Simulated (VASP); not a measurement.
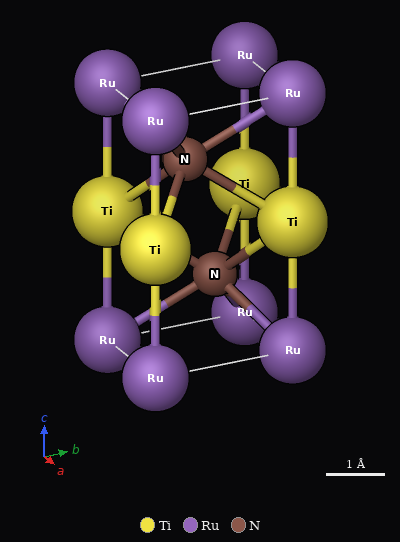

*The starting structure (ball-and-stick view of the cell of the calculation, seen slightly off an axis).*

Near neighbours in the crystal (not all of them lie inside the picture): Ti has 6 N at 2.27 Å and 2 Ru at 2.28 Å; Ru has 6 N at 2.20 Å and 2 Ti at 2.28 Å; N has 3 Ru at 2.20 Å and 3 Ti at 2.27 Å.

Geometry relaxation of TiRuN$_{2}$ (part 1 of 4)

TiRuN$_{2}$ (P-3m1, 4 atoms in the cell), computed with Kohn-Sham DFT of a periodic cell, PBE, VASP PAW PBE potentials, recommended, no spin polarisation (VASP 6.6.1).

The structure was made by swapping elements on the sites of another compound; it need not be a known phase.

### OSZICAR
```
N       E                     dE             d eps       ncg     rms          rms(c)
DAV:   1     0.429290212986E+03    0.42929E+03   -0.19716E+04   748   0.188E+03
DAV:   2     0.636659148739E+01   -0.42292E+03   -0.41481E+03   790   0.546E+02
DAV:   3    -0.395167284407E+02   -0.45883E+02   -0.44945E+02  1336   0.153E+02
DAV:   4    -0.412867102028E+02   -0.17700E+01   -0.17669E+01   908   0.278E+01
DAV:   5    -0.413776233908E+02   -0.90913E-01   -0.90902E-01  1136   0.554E+00    0.262E+01
RMM:   6    -0.354246732730E+02    0.59530E+01   -0.52644E+01   989   0.445E+01    0.107E+01
RMM:   7    -0.342518206712E+02    0.11729E+01   -0.50185E+00   881   0.205E+01    0.781E+00
RMM:   8    -0.344447782311E+02   -0.19296E+00   -0.27367E+00  1017   0.105E+01    0.454E+00
RMM:   9    -0.342963097023E+02    0.14847E+00   -0.82855E-01   986   0.625E+00    0.134E+00
RMM:  10    -0.343180570416E+02   -0.21747E-01   -0.38569E-01  1047   0.312E+00    0.822E-01
RMM:  11    -0.343298890812E+02   -0.11832E-01   -0.12519E-01  1056   0.177E+00    0.540E-01
RMM:  12    -0.343325655539E+02   -0.26765E-02   -0.47083E-02  1069   0.111E+00    0.155E-01
RMM:  13    -0.343343623424E+02   -0.17968E-02   -0.18824E-02  1078   0.622E-01    0.899E-02
RMM:  14    -0.343349787266E+02   -0.61638E-03   -0.70205E-03   939   0.361E-01    0.275E-02
RMM:  15    -0.343352909968E+02   -0.31227E-03   -0.33557E-03   781   0.221E-01    0.172E-02
RMM:  16    -0.343354225182E+02   -0.13152E-03   -0.14792E-03   641   0.160E-01    0.668E-03
RMM:  17    -0.343354932627E+02   -0.70745E-04   -0.83550E-04   592   0.120E-01
   1 F= -.34335493E+02 E0= -.34332724E+02  d E =-.343355E+02
       N       E                     dE             d eps       ncg     rms          rms(c)
DAV:   1    -0.428373308411E+02   -0.85019E+01   -0.29969E+02   748   0.183E+02    0.247E+01
RMM:   2    -0.368722970473E+02    0.59650E+01   -0.21848E+01   804   0.423E+01    0.997E+00
RMM:   3    -0.363251566367E+02    0.54714E+00   -0.81407E+00   901   0.221E+01    0.108E+01
RMM:   4    -0.353263204377E+02    0.99884E+00   -0.34401E+00   917   0.168E+01    0.442E+00
RMM:   5    -0.350708589931E+02    0.25546E+00   -0.15944E+00   989   0.944E+00    0.139E+00
RMM:   6    -0.351315336049E+02   -0.60675E-01   -0.63855E-01  1116   0.470E+00    0.786E-01
RMM:   7    -0.351529589845E+02   -0.21425E-01   -0.20142E-01  1134   0.214E+00    0.619E-01
RMM:   8    -0.351591211801E+02   -0.61622E-02   -0.57115E-02  1088   0.135E+00    0.186E-01
RMM:   9    -0.351622983546E+02   -0.31772E-02   -0.36856E-02  1054   0.875E-01    0.157E-01
RMM:  10    -0.351633478451E+02   -0.10495E-02   -0.14889E-02   984   0.528E-01    0.104E-01
RMM:  11    -0.351640842837E+02   -0.73644E-03   -0.80810E-03   848   0.312E-01    0.137E-01
RMM:  12    -0.351643736688E+02   -0.28939E-03   -0.31360E-03   761   0.212E-01    0.148E-01
RMM:  13    -0.351645698445E+02   -0.19618E-03   -0.19482E-03   683   0.167E-01    0.161E-01
RMM:  14    -0.351646672888E+02   -0.97444E-04   -0.10338E-03   620   0.144E-01    0.163E-01
RMM:  15    -0.351647389100E+02   -0.71621E-04   -0.71634E-04   585   0.126E-01
   2 F= -.35164739E+02 E0= -.35152903E+02  d E =-.829246E+00
       N       E                     dE             d eps       ncg     rms          rms(c)
DAV:   1    -0.373779628950E+02   -0.22133E+01   -0.80327E+01   760   0.961E+01    0.132E+01
RMM:   2    -0.365665477429E+02    0.81142E+00   -0.95261E+00   811   0.256E+01    0.767E+00
RMM:   3    -0.355239300008E+02    0.10426E+01   -0.22384E+00   874   0.137E+01    0.391E+00
RMM:   4    -0.352778772312E+02    0.24605E+00   -0.71344E-01   907   0.729E+00    0.142E+00
RMM:   5    -0.352984359697E+02   -0.20559E-01   -0.56349E-01  1002   0.507E+00    0.124E+00
RMM:   6    -0.353030502821E+02   -0.46143E-02   -0.15151E-01  1009   0.282E+00    0.626E-01
RMM:   7    -0.353080953309E+02   -0.50450E-02   -0.90043E-02  1069   0.169E+00    0.495E-01
RMM:   8    -0.353099795901E+02   -0.18843E-02   -0.34466E-02  1065   0.105E+00    0.161E-01
RMM:   9    -0.353120311152E+02   -0.20515E-02   -0.19092E-02  1032   0.655E-01    0.754E-02
RMM:  10    -0.353126024950E+02   -0.57138E-03   -0.72396E-03   912   0.371E-01    0.483E-02
RMM:  11    -0.353129007474E+02   -0.29825E-03   -0.35319E-03   774   0.223E-01    0.407E-02
RMM:  12    -0.353130132745E+02   -0.11253E-03   -0.13579E-03   696   0.153E-01    0.269E-02
RMM:  13    -0.353130643647E+02   -0.51090E-04   -0.70581E-04   606   0.119E-01
   3 F= -.35313064E+02 E0= -.35297245E+02  d E =-.977571E+00
       N       E                     dE             d eps       ncg     rms          rms(c)
DAV:   1    -0.395806376139E+02   -0.42676E+01   -0.18810E+02   760   0.145E+02    0.157E+01
RMM:   2    -0.373375724350E+02    0.22431E+01   -0.17665E+01   823   0.376E+01    0.133E+01
RMM:   3    -0.368636702319E+02    0.47390E+00   -0.63959E+00   899   0.191E+01    0.826E+00
RMM:   4    -0.355277066161E+02    0.13360E+01   -0.16503E+00   915   0.110E+01    0.434E+00
RMM:   5    -0.355164918806E+02    0.11215E-01   -0.15250E+00   957   0.736E+00    0.257E+00
RMM:   6    -0.354809291231E+02    0.35563E-01   -0.37632E-01   997   0.430E+00    0.111E+00
RMM:   7    -0.355024341676E+02   -0.21505E-01   -0.20694E-01  1114   0.218E+00    0.757E-01
RMM:   8    -0.354995823203E+02    0.28518E-02   -0.75699E-02  1099   0.137E+00    0.384E-01
RMM:   9    -0.355024585803E+02   -0.28763E-02   -0.33796E-02  1129   0.875E-01    0.118E-01
RMM:  10    -0.355034269586E+02   -0.96838E-03   -0.12136E-02  1025   0.469E-01    0.715E-02
RMM:  11    -0.355037074928E+02   -0.28053E-03   -0.43178E-03   920   0.294E-01    0.384E-02
RMM:  12    -0.355038985647E+02   -0.19107E-03   -0.21816E-03   749   0.188E-01    0.135E-02
RMM:  13    -0.355039727932E+02   -0.74228E-04   -0.93433E-04   639   0.134E-01
   4 F= -.35503973E+02 E0= -.35490623E+02  d E =-.190908E+00
       N       E                     dE             d eps       ncg     rms          rms(c)
DAV:   1    -0.361321281913E+02   -0.62823E+00   -0.24718E+01   772   0.508E+01    0.664E+00
RMM:   2    -0.360162542604E+02    0.11587E+00   -0.22076E+00   819   0.123E+01    0.532E+00
RMM:   3    -0.356964655019E+02    0.31979E+00   -0.70321E-01   863   0.725E+00    0.224E+00
RMM:   4    -0.356089888225E+02    0.87477E-01   -0.17106E-01   941   0.365E+00    0.857E-01
RMM:   5    -0.356080626411E+02    0.92618E-03   -0.11713E-01   970   0.228E+00    0.435E-01
RMM:   6    -0.356101151669E+02   -0.20525E-02   -0.32574E-02  1075   0.111E+00    0.214E-01
RMM:   7    -0.356113821880E+02   -0.12670E-02   -0.13660E-02  1092   0.589E-01    0.112E-01
RMM:   8    -0.356118914488E+02   -0.50926E-03   -0.51107E-03   954   0.332E-01    0.489E-02
RMM:   9    -0.356120478371E+02   -0.15639E-03   -0.20004E-03   798   0.217E-01    0.306E-02
RMM:  10    -0.356120911948E+02   -0.43358E-04   -0.79331E-04   656   0.149E-01
   5 F= -.35612091E+02 E0= -.35600596E+02  d E =-.299027E+00
       N       E                     dE             d eps       ncg     rms          rms(c)
DAV:   1    -0.356131942158E+02   -0.11464E-02   -0.46066E-02   946   0.223E+00    0.271E-01
RMM:   2    -0.356128001262E+02    0.39409E-03   -0.42499E-03   819   0.547E-01    0.195E-01
RMM:   3    -0.356123982507E+02    0.40188E-03   -0.12052E-03   819   0.307E-01    0.985E-02
RMM:   4    -0.356122559218E+02    0.14233E-03   -0.49405E-04   704   0.168E-01    0.393E-02
RMM:   5    -0.356122518474E+02    0.40744E-05   -0.17592E-04   521   0.106E-01
   6 F= -.35612252E+02 E0= -.35600746E+02  d E =-.299187E+00
       N       E                     dE             d eps       ncg     rms          rms(c)
DAV:   1    -0.356252631511E+02   -0.13007E-01   -0.16946E+00   772   0.996E+00    0.671E-01
RMM:   2    -0.356259685131E+02   -0.70536E-03   -0.34617E-02   862   0.147E+00    0.546E-01
RMM:   3    -0.356234266875E+02    0.25418E-02   -0.88548E-03   870   0.859E-01    0.329E-01
RMM:   4    -0.356226137803E+02    0.81291E-03   -0.29650E-03   926   0.402E-01    0.953E-02
RMM:   5    -0.356226999228E+02   -0.86142E-04   -0.14224E-03   804   0.207E-01    0.380E-02
RMM:   6    -0.356227244174E+02   -0.24495E-04   -0.36144E-04   578   0.105E-01
   7 F= -.35622724E+02 E0= -.35610486E+02  d E =-.104726E-01
       N       E                     dE             d eps       ncg     rms          rms(c)
DAV:   1    -0.356273711503E+02   -0.46712E-02   -0.12361E+00   748   0.851E+00    0.577E-01
RMM:   2    -0.356284465673E+02   -0.10754E-02   -0.26858E-02   859   0.129E+00    0.499E-01
RMM:   3    -0.356260693532E+02    0.23772E-02   -0.68485E-03   870   0.757E-01    0.282E-01
RMM:   4    -0.356255514059E+02    0.51795E-03   -0.25446E-03   909   0.350E-01    0.830E-02
RMM:   5    -0.356256298689E+02   -0.78463E-04   -0.12290E-03   750   0.180E-01    0.334E-02
RMM:   6    -0.356256412573E+02   -0.11388E-04   -0.22864E-04   537   0.936E-02
   8 F= -.35625641E+02 E0= -.35612520E+02  d E =-.133894E-01
```

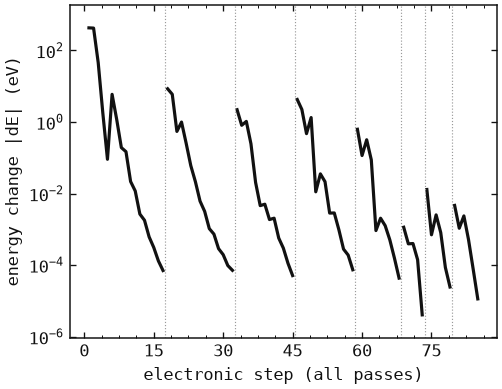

*Convergence of the self-consistent field: energy change |dE| against the electronic step. Each stretch between dotted lines is the SCF of one geometry step of a relaxation.*

The 8 ionic steps take 5 to 17 electronic steps each. The density is held fixed in the first few steps, and dE rises again when its update begins.

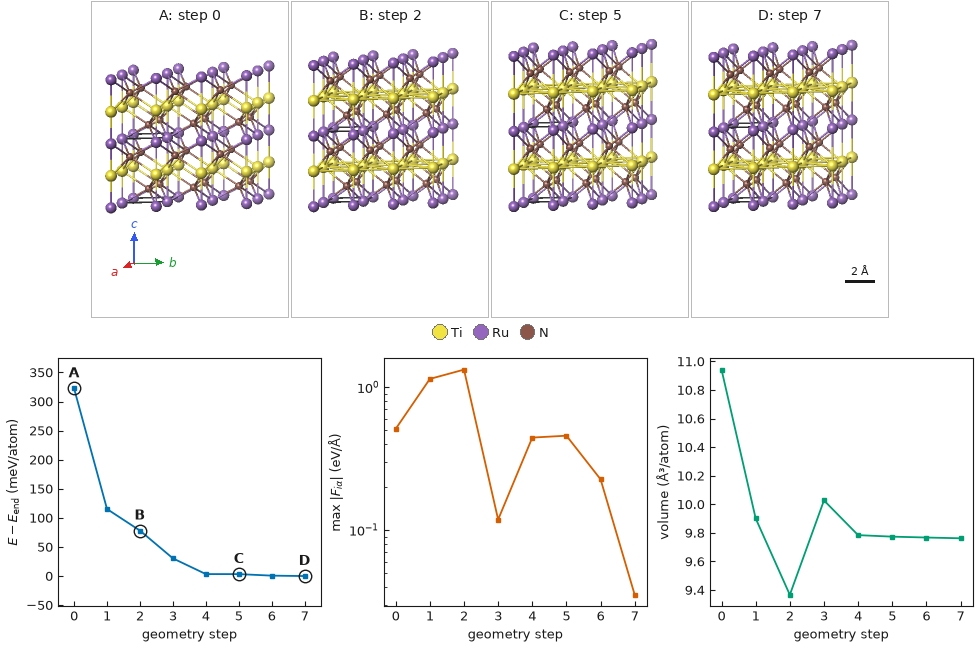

*Frames of the relaxation (ball-and-stick view of the cell of the calculation, repeated 2 × 3 × 2, seen slightly off an axis) above the curves, on which the letters mark them (steps are counted from 0).*

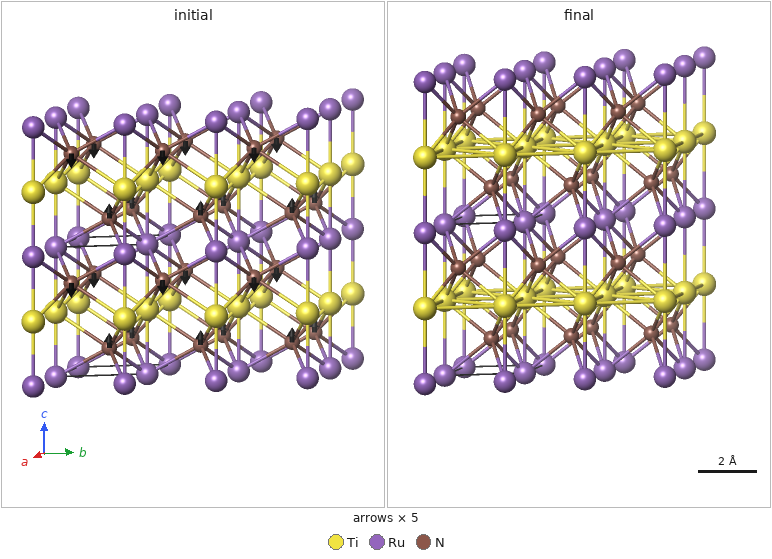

*Before (left) and after (right) the relaxation, at one scale (ball-and-stick view of the cell of the calculation, repeated 2 × 3 × 2, seen slightly off an axis). The black arrows give the displacements (without the part carried along by the change of the cell), magnified 5 times.*

Over 7 geometry steps the energy falls by 323 meV per atom. Largest force component: 0.51 eV/Å at the start, 0.035 eV/Å at the end. The largest moves relative to the cell, 0.10 Å, are those of N3 and N4. Ti and Ru stay in place. The drawn cell changes as follows: a = b 3.331 → 2.914 Å (−12.5 %), c 4.554 → 5.309 Å (+16.6 %); the volume changes by −10.8 %. Distances before and after: Ti1–Ti1 3.331 → 2.914 Å, Ti1–Ru2 2.277 → 2.655 Å, Ti1–N3 2.272 → 2.130 Å, Ru2–N3 2.200 → 2.157 Å. Among the angles that change: Ti1–N3–Ru2 61.2° → 76.5°, Ru2–N3–Ru2 98.4° → 85.0°, Ti1–N3–Ti1 94.3° → 86.3°. The space group stays P-3m1 (No. 164). (Atoms are counted from 1 in the order of the input.)

### Parts of OUTCAR
```
PREC = Normal
   ENCUT = 520
   EDIFF = 1E-4
   ISMEAR = 0
   LREAL = False
   LASPH = True
   NELM = 60
   ISIF = 3
   GGA = PE
   IBRION = 2
   NSW = 24
   EDIFFG = -0.08

 ion  position               nearest neighbor table
   1  0.000  0.000  0.500-   3 2.27   4 2.27   3 2.27   4 2.27   4 2.27   3 2.27   2 2.28   2 2.28

   2  0.000  0.000  0.000-   3 2.20   4 2.20   3 2.20   4 2.20   4 2.20   3 2.20   1 2.28   1 2.28

   3  0.333  0.667  0.234-   2 2.20   2 2.20   2 2.20   1 2.27   1 2.27   1 2.27
   4  0.667  0.333  0.766-   2 2.20   2 2.20   2 2.20   1 2.27   1 2.27   1 2.27

  LATTYP: Found a hexagonal cell.
 ALAT       =     3.3313827500
 C/A-ratio  =     1.3670443662

  Lattice vectors:

 A1 = (   3.3313827500,   0.0000000000,   0.0000000000)
 A2 = (  -1.6656913700,   2.8850620900,   0.0000000000)
 A3 = (   0.0000000000,   0.0000000000,   4.5541480200)

Analysis of symmetry for initial positions (statically):
=====================================================================
 Subroutine PRICEL returns:
 Original cell was already a primitive cell.

 Routine SETGRP: Setting up the symmetry group for a
 hexagonal supercell.

 Subroutine GETGRP returns: Found 12 space group operations
 (whereof 12 operations were pure point group operations)
 out of a pool of 24 trial point group operations.

The static configuration has the point symmetry D_3d.

Analysis of symmetry for dynamics (positions and initial velocities):
=====================================================================
 Subroutine PRICEL returns:
 Original cell was already a primitive cell.

 Routine SETGRP: Setting up the symmetry group for a
 hexagonal supercell.

 Subroutine GETGRP returns: Found 12 space group operations
 (whereof 12 operations were pure point group operations)
 out of a pool of 24 trial point group operations.

The dynamic configuration has the point symmetry D_3d.

 Subroutine INISYM returns: Found 12 space group operations
 (whereof 12 operations are pure point group operations),
 and found     1 'primitive' translations

----------------------------------------------------------------------------------------

                                     Primitive cell

  volume of cell :      43.7710

  direct lattice vectors                    reciprocal lattice vectors
     3.331382750  0.000000000  0.000000000     0.300175655  0.173306495  0.000000000
    -1.665691370  2.885062090  0.000000000     0.000000000  0.346612991  0.000000000
     0.000000000  0.000000000  4.554148020     0.000000000  0.000000000  0.219580039

  length of vectors
     3.331382750  3.331382746  4.554148020     0.346612991  0.346612991  0.219580039

  position of ions in fractional coordinates (direct lattice)
     0.000000000  0.000000000  0.500000000
     0.000000000  0.000000000  0.000000000
     0.333333330  0.666666670  0.234376000
     0.666666670  0.333333330  0.765624000

  ion indices of the primitive-cell ions
   primitive index   ion index
                 1           1
                 2           2
                 3           3
                 4           4

----------------------------------------------------------------------------------------

 KPOINTS: Automatic mesh

Automatic generation of k-mesh.
 Grid dimensions read from file:
 generate k-points for:    5    5    4

 Generating k-lattice:

  Cartesian coordinates                     Fractional coordinates (reciprocal lattice)
     0.060035131  0.034661299  0.000000000     0.200000000 -0.000000000  0.000000000
     0.000000000  0.069322598  0.000000000     0.000000000  0.200000000  0.000000000
     0.000000000  0.000000000  0.054895010     0.000000000  0.000000000  0.250000000

  Length of vectors
     0.069322598  0.069322598  0.054895010

  Shift w.r.t. Gamma in fractional coordinates (k-lattice)
     0.000000000  0.000000000  0.000000000

 Subroutine IBZKPT returns following result:
 ===========================================

 Found     17 irreducible k-points:

 Following reciprocal coordinates:
            Coordinates               Weight
  0.000000  0.000000  0.000000      1.000000
  0.200000  0.000000  0.000000      6.000000
  0.400000  0.000000  0.000000      6.000000
  0.200000  0.200000  0.000000      6.000000
  0.400000  0.200000  0.000000      6.000000
  0.000000  0.000000  0.250000      2.000000
  0.200000  0.000000  0.250000      6.000000
  0.000000  0.200000  0.250000      6.000000
  0.400000  0.000000  0.250000      6.000000
  0.000000  0.400000  0.250000      6.000000
  0.200000  0.200000  0.250000     12.000000
  0.400000  0.200000  0.250000     12.000000
  0.000000  0.000000  0.500000      1.000000
  0.200000  0.000000  0.500000      6.000000
  0.400000  0.000000  0.500000      6.000000
  0.200000  0.200000  0.500000      6.000000
  0.400000  0.200000  0.500000      6.000000
```

Run time: the PBE cell relaxation behind this (4 atoms in its input) needed 42 s on one MPI rank of Intel Xeon 6975P-C (Granite Rapids). Launch command: `mpirun -np 1 vasp_std > vasp.out`. The host was shared with other jobs, which can slow a run.
